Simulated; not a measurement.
Single-point calculation, with input and output: Zr2CuSb3 (part 1 of 2)

- system: Zr2CuSb3 (P-4m2, 24 atoms in the cell)
- method: DFT PBEsol, scalar-relativistic, plane waves, PAW, no spin polarisation

The structure derives from an entry of the Crystallography Open Database. It belongs to a series of runs on one base structure; here: the relaxed cell repeated 4 times, on the trajectory's mesh. Figures and captions count atoms from 1; the log counts them from 0 in places.

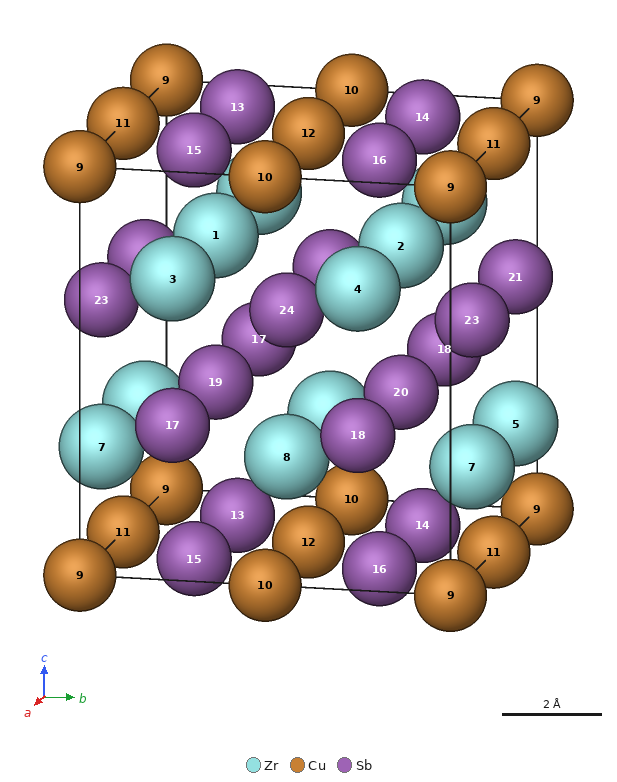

Fig. 1: The input geometry (spheres-only view of the cell of the calculation, seen slightly off an axis; atoms are numbered from 1 in the order of the input). An atom can appear more than once, as a periodic image.

**The input**
```yaml
crystal:
  lattice:
    - [7.7488659279, 0.0, 0.0]
    - [0.0, 7.7488659279, 0.0]
    - [0.0, 0.0, 8.5527117053]
  atoms:
    - { symbol: Zr, position: [0.5, 0.25, 0.738079808] }
    - { symbol: Zr, position: [0.5, 0.75, 0.738079808] }
    - { symbol: Zr, position: [0.0, 0.25, 0.738079808] }
    - { symbol: Zr, position: [0.0, 0.75, 0.738079808] }
    - { symbol: Zr, position: [0.25, 0.0, 0.261920192] }
    - { symbol: Zr, position: [0.25, 0.5, 0.261920192] }
    - { symbol: Zr, position: [0.75, 0.0, 0.261920192] }
    - { symbol: Zr, position: [0.75, 0.5, 0.261920192] }
    - { symbol: Cu, position: [0.0, 0.0, 0.0] }
    - { symbol: Cu, position: [0.0, 0.5, 0.0] }
    - { symbol: Cu, position: [0.5, 0.0, 0.0] }
    - { symbol: Cu, position: [0.5, 0.5, 0.0] }
    - { symbol: Sb, position: [0.25, 0.25, 0.0] }
    - { symbol: Sb, position: [0.25, 0.75, 0.0] }
    - { symbol: Sb, position: [0.75, 0.25, 0.0] }
    - { symbol: Sb, position: [0.75, 0.75, 0.0] }
    - { symbol: Sb, position: [0.0, 0.25, 0.3790550584] }
    - { symbol: Sb, position: [0.0, 0.75, 0.3790550584] }
    - { symbol: Sb, position: [0.5, 0.25, 0.3790550584] }
    - { symbol: Sb, position: [0.5, 0.75, 0.3790550584] }
    - { symbol: Sb, position: [0.25, 0.0, 0.6209449416] }
    - { symbol: Sb, position: [0.25, 0.5, 0.6209449416] }
    - { symbol: Sb, position: [0.75, 0.0, 0.6209449416] }
    - { symbol: Sb, position: [0.75, 0.5, 0.6209449416] }
  symmetry: { detect: false }
basis:
  ecutwfc: 420
kpoints:
  mp_grid: { grid: [2, 2, 2], shift: [0.5, 0.5, 0.5] }
hamiltonian:
  xc: pbesol
scf:
  occupations: { method: gaussian, width: 0.1 }
output:
  forces: true
  stress: true
  eigenvalues: true
```

Launched with:
```bash
dft run input.yaml --threads 4 --pin off --max-ram 9216MiB --backend cpu --events-out ev --progress --plain --runs-dir out
```

**The program's output**
```
Engine: dft, aarch64-unknown-linux-gnu
Pseudopotentials: kind: paw
Pseudopotential: Zr, paw, valence charge 12, recommended cutoff 420 eV (normal), Zr.paw
Pseudopotential: Cu, paw, valence charge 19, recommended cutoff 420 eV (normal), Cu.paw
Pseudopotential: Sb, paw, valence charge 15, recommended cutoff 420 eV (normal), Sb.paw
Functional definition: PBEsol
  exchange = pbesol_x
  correlation = pbesol_c
Crystal: 24 atoms, lattice volume = 513.547 Å³
Basis set: ecut = 420 eV, 10057 PW (Γ), exchange–correlation on 108×108×120 points (8 copies of the dense FFT grid, shifted against one another)
Bands: 212, of which v1, the nominal top of the filled ones, is band 176 counted from 1 (175 counted from 0)
Symmetry: 1 space group operations
k-points: 4 of 8 (time reversal used)
Non-local potential: Zr, projectors of the file, l = 0: 3, l = 1: 2, l = 2: 2, l = 3: 2
Non-local potential: Cu, projectors of the file, l = 0: 3, l = 1: 2, l = 2: 3, l = 3: 1
Non-local potential: Sb, projectors of the file, l = 0: 2, l = 1: 2, l = 2: 2, l = 3: 2
PAW form: soft (Blöchl's): semilocal exchange-correlation on the pseudo side does not see the compensation charge
PAW frozen core: Zr, regenerated for the run's functional, and the local potential with it (the file was generated under x = pbe(κ = 0.804, μ = 0.2195149727645171), c = pbe(β = 0.06672455060314922))
PAW frozen core: Cu, regenerated for the run's functional, and the local potential with it (the file was generated under x = pbe(κ = 0.804, μ = 0.2195149727645171), c = pbe(β = 0.06672455060314922))
PAW frozen core: Sb, regenerated for the run's functional, and the local potential with it (the file was generated under x = pbe(κ = 0.804, μ = 0.2195149727645171), c = pbe(β = 0.06672455060314922))
PAW one-centre angular grid: Zr, 590 points (default); XC on 64 Gauss nodes
PAW one-centre angular grid: Cu, 590 points (default); XC on 64 Gauss nodes
PAW one-centre angular grid: Sb, 590 points (default); XC on 64 Gauss nodes
Initial density: superposition of atomic densities (neutral atoms: chi_scale 0, normalization atom), corrected by the library's trained network
Initial wavefunctions: pseudopotential atomic-orbital guess
Functional: x = pbesol(κ = 0.804, μ = 0.12345679012345678), c = pbesol(β = 0.046)
SCF iter   1: F=—  HF=-136293.662381 eV  |F-HF|=—  |Δ(HF+E_count)|=         —  Δρ=6.66e-3  dr2=4.13e-1  ethr=1.77e-3  ⟨swp⟩=6.0  Hψ=3182  notcnv=0
preconditioner: auto → Resta (q_TF=auto, 2.562 Å⁻¹)  ε∞=3.1  [insulator: Δε(μ)=0.163 eV  Ē_g=19.638 eV  σ=0.100 eV  W_gap=0.75  n_scr=146 (ndim 8)  ℏωp=28.6 eV  f_vac=0.000  D(μ)=11.75/eV (n_scr^D=80)  ε∞_Penn≈3.1]
SCF iter   2: F=—  HF=-136293.582318 eV  |F-HF|=—  |Δ(HF+E_count)|=   8.01e-2  Δρ=3.43e-3  dr2=8.14e-2  ethr=1.17e-4  ⟨swp⟩=2.0  Hψ=1146  notcnv=0  defer=8
SCF iter   3: F=—  HF=-136293.568233 eV  |F-HF|=—  |Δ(HF+E_count)|=   1.41e-2  Δρ=2.05e-3  dr2=1.42e-2  ethr=2.31e-5  ⟨swp⟩=2.0  Hψ=964  notcnv=0
automatic band count: iteration 3 solves 204 bands in place of 212: the levels show a gap, and the empty bands left out lie too high to hold charge; the band table lists the bands solved (type scf.n_extra_bands for more)
SCF iter   4: F=—  HF=-136293.565015 eV  |F-HF|=—  |Δ(HF+E_count)|=   3.22e-3  Δρ=3.71e-4  dr2=5.74e-4  ethr=4.03e-6  ⟨swp⟩=2.0  Hψ=1444  notcnv=0
SCF iter   5: F=—  HF=-136293.564984 eV  |F-HF|=—  |Δ(HF+E_count)|=   3.08e-5  Δρ=9.93e-5  dr2=4.97e-5  ethr=1.63e-7  ⟨swp⟩=2.0  Hψ=992  notcnv=0
SCF iter   6: F=—  HF=-136293.565292 eV  |F-HF|=—  |Δ(HF+E_count)|=   3.08e-4  Δρ=2.00e-5  dr2=2.44e-6  ethr=1.41e-8  ⟨swp⟩=2.0  Hψ=975  notcnv=0
SCF iter   7: F=—  HF=-136293.565292 eV  |F-HF|=—  |Δ(HF+E_count)|=   1.69e-8  Δρ=4.33e-6  dr2=2.86e-7  ethr=6.92e-10  ⟨swp⟩=2.0  Hψ=1016  notcnv=0
SCF iter   8: F=-136293.565292 eV  HF=-136293.565292 eV  |F-HF|=1.30e-8  |Δ(HF+E_count)|=   2.30e-8  Δρ=1.39e-6  dr2=1.83e-8  ethr=2.84e-11  ⟨swp⟩=9.0  Hψ=3032  notcnv=0
SCF 1 converged in 8 iterations: F = -136293.565292 eV  dr2 = 1.83e-8
  greatest PAW one-centre occupation: 1.000 electrons in one spin orbital (limit 2), on the Cu atom at site 10 (counted from 0), in its partial waves of l = 0
SCF converged after 8 iterations
Free energy (F): -136293.565292 eV
Harris-Foulkes:  -136293.565292 eV  (|F-HF|=1.30e-8)
Internal energy: -136293.497194 eV  (E = F + TS)
E sigma→0 (E₀):  -136293.531243 eV
Entropy (-TS):   -0.068098 eV (-2.837 meV/atom)
Fermi energy:    13.465779 eV
--- Per-component energies (eV) ---
  E_band       = -3733.335306
  E_kinetic    = 6387.990929
  E_local      = -43340.648061  (includes V_loc(G=0)·N_el)
  E_nonlocal   = 6615.426855
  E_hartree    = 19101.811547
  E_xc         = -3304.353833
  E_vxc        = -3164.456877  (∫ρ·V_xc dr)
  E_paw        = -83733.427783  (= ΣΔE_a)
  E_vpaw       = -8435.281295  (= ΣTr[D̂ρ^β])
  E_aug_tail   = 0.001210  (compensation charges beyond the density's cutoff)
  E_ewald      = -38026.430916
  E_core_change = 6.132856  (= ΣΔE_core)
  E_smearing   = -0.068098  (= −TS)
  E_closure    = -0.000000  (closes the sum)
  Σ components = -136293.565292   (vs F -136293.565292, Δ=0.00e0)
--- Forces (eV/Å), atoms counted from 1 ---
  atom   1  Zr    -0.00000060    -0.00000463     0.27815355
  atom   2  Zr    -0.00000048     0.00000456     0.27815402
  atom   3  Zr     0.00000059    -0.00000416     0.27815253
  atom   4  Zr     0.00000049     0.00000410     0.27815293
  atom   5  Zr    -0.00000264     0.00000040    -0.27819471
  atom   6  Zr    -0.00000289    -0.00000033    -0.27819329
  atom   7  Zr     0.00000252     0.00000061    -0.27819443
  atom   8  Zr     0.00000270    -0.00000037    -0.27819338
  atom   9  Cu    -0.00000006     0.00000010     0.00000360
  atom  10  Cu    -0.00000005     0.00000001     0.00000319
  atom  11  Cu     0.00000002     0.00000002     0.00000390
  atom  12  Cu     0.00000002    -0.00000002     0.00000345
  atom  13  Sb     0.00000117    -0.00000086     0.00000645
  atom  14  Sb     0.00000115     0.00000092     0.00000657
  atom  15  Sb    -0.00000115    -0.00000094     0.00000592
  atom  16  Sb    -0.00000118     0.00000092     0.00000604
  atom  17  Sb     0.00000008    -0.00000068    -0.13091295
  atom  18  Sb     0.00000009     0.00000067    -0.13091297
  atom  19  Sb    -0.00000006    -0.00000062    -0.13091287
  atom  20  Sb    -0.00000006     0.00000064    -0.13091305
  atom  21  Sb    -0.00000031     0.00000002     0.13091370
  atom  22  Sb    -0.00000028     0.00000005     0.13091299
  atom  23  Sb     0.00000038     0.00000001     0.13091384
  atom  24  Sb     0.00000033     0.00000005     0.13091343
  max |Σ_I F_I| component: 1.22e-4 eV/Å
--- Stress (GPa, compression-positive) ---
        0.728202      -0.000000      -0.000000
       -0.000000       0.728223      -0.000000
       -0.000000      -0.000000      -0.300749
  P = ⅓ Tr σ = 0.3852 GPa (3.852 kbar)
--- Band table (eV) ---
  k-point 0: bands = ["-98.5313", "-98.5313", "-98.5313", "-98.5313", "-56.1008", "-56.1008", "-56.1008", "-56.1008", "-56.0421", "-56.0421", "-56.0421", "-56.0421", "-56.0420", "-56.0420", "-56.0420", "-56.0420", "-35.1155", "-35.1152", "-35.1122", "-35.1122", "-35.1121", "-35.1121", "-35.1092", "-35.1092", "-14.6882", "-14.6882", "-14.6803", "-14.6790", "-14.6779", "-14.6743", "-14.6743", "-14.6677", "-14.6676", "-14.6647", "-14.6647", "-14.6552", "-14.6545", "-14.6530", "-14.6513", "-14.6513",
      "-14.6499", "-14.6488", "-14.6481", "-14.6481", "-14.6467", "-14.6455", "-14.6455", "-14.6428", "-14.6388", "-14.6388", "-14.6361", "-14.6353", "-14.6321", "-14.6315", "-14.6315", "-14.6314", "-14.6295", "-14.6283", "-14.6262", "-14.6262", "-14.6241", "-14.6192", "-14.6177", "-14.6177", "-14.6175", "-14.6141", "-14.6141", "-14.6109", "-14.6068", "-14.6068", "-14.6059", "-14.6050", "-14.6034", "-14.5995", "-14.5955", "-14.5955", "-14.5902", "-14.5902", "-14.5895", "-14.5881",
      "-14.5826", "-14.5826", "-14.5805", "-14.5764", "-13.2673", "-13.2673", "-13.2508", "-13.2508", "-13.2347", "-13.2310", "-13.2310", "-13.2123", "-13.2123", "-13.2068", "-13.1986", "-13.1958", "-13.1958", "-13.1908", "-13.1884", "-13.1863", "-13.1768", "-13.1731", "-13.1540", "-13.1539", "-13.1232", "-13.1200", "-13.0892", "-13.0892", "2.6259", "3.5389", "3.7018", "3.7018", "4.2967", "4.2967", "4.4222", "4.7790", "5.1271", "5.1315", "5.1315", "5.1359",
      "8.3572", "8.3572", "9.0288", "9.0288", "9.0289", "9.2513", "9.4221", "9.4906", "9.9703", "9.9703", "10.1270", "10.1963", "10.1963", "10.2469", "10.3569", "10.4042", "10.5482", "10.6248", "10.6248", "10.7037", "10.7044", "10.7044", "10.7889", "10.8017", "10.8611", "10.9434", "10.9434", "11.0926", "11.0926", "11.1822", "11.2303", "11.2999", "11.3739", "11.3825", "11.3825", "11.5119", "11.5596", "11.8143", "11.8143", "11.8651",
      "12.1408", "12.1583", "12.1941", "12.2307", "12.3732", "12.3732", "12.3873", "12.6617", "12.6617", "12.8342", "13.0822", "13.1444", "13.1444", "13.3092", "13.3092", "13.3798", "13.5427", "13.7019", "14.0599", "14.0599", "14.5543", "14.6897", "14.6897", "14.8327", "14.9492", "15.6500", "15.8288", "15.8288", "16.0292", "16.0418", "16.1262", "16.1262", "16.3296", "16.3296", "16.3492", "16.5737", "16.6217", "16.6217", "16.6367", "16.6972",
      "16.8023", "16.9447", "16.9447", "17.1292"]
```

The PBEsol single point behind this (24 atoms in its input) took 13 s of wall time on 4 threads of Arm Neoverse V2, with a peak memory of 2.2 GiB. The host was shared with other jobs. The program was a development build.
